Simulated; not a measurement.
# EuAg₂: which moments are parallel?

EuAg₂ (space group Imma, No. 74). Collinear spins, PBEsol+U. Arrows show the moments; their direction in space is only a way to draw them. Other atoms are drawn small. Thin lines mark a cell that repeats in the calculation.

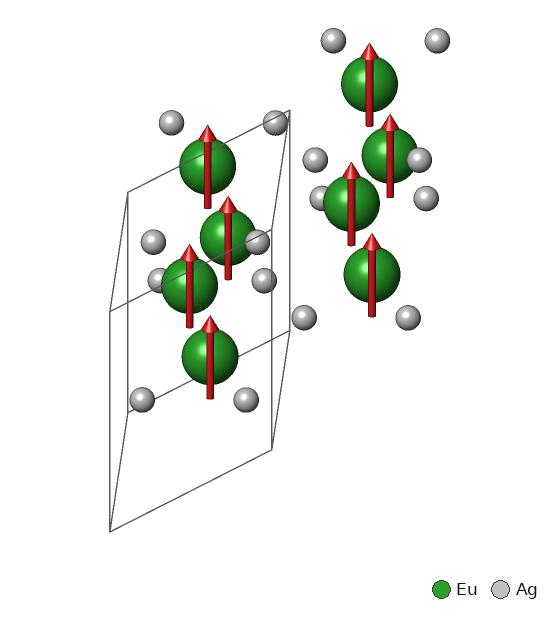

The Eu atoms carry 6.94 μB each, as the program attributes them to the atoms. All Eu moments point the same way: the order is ferromagnetic. Whether this order is the lowest in energy takes runs of other orders to tell.

Cost of the run (SCF, PBEsol+U, spin-polarised, EuAg2, 6 atoms, k-mesh 8×8×8, cutoff 420 eV): 70 s of wall time on 4 threads of Arm Neoverse V2, shared host.
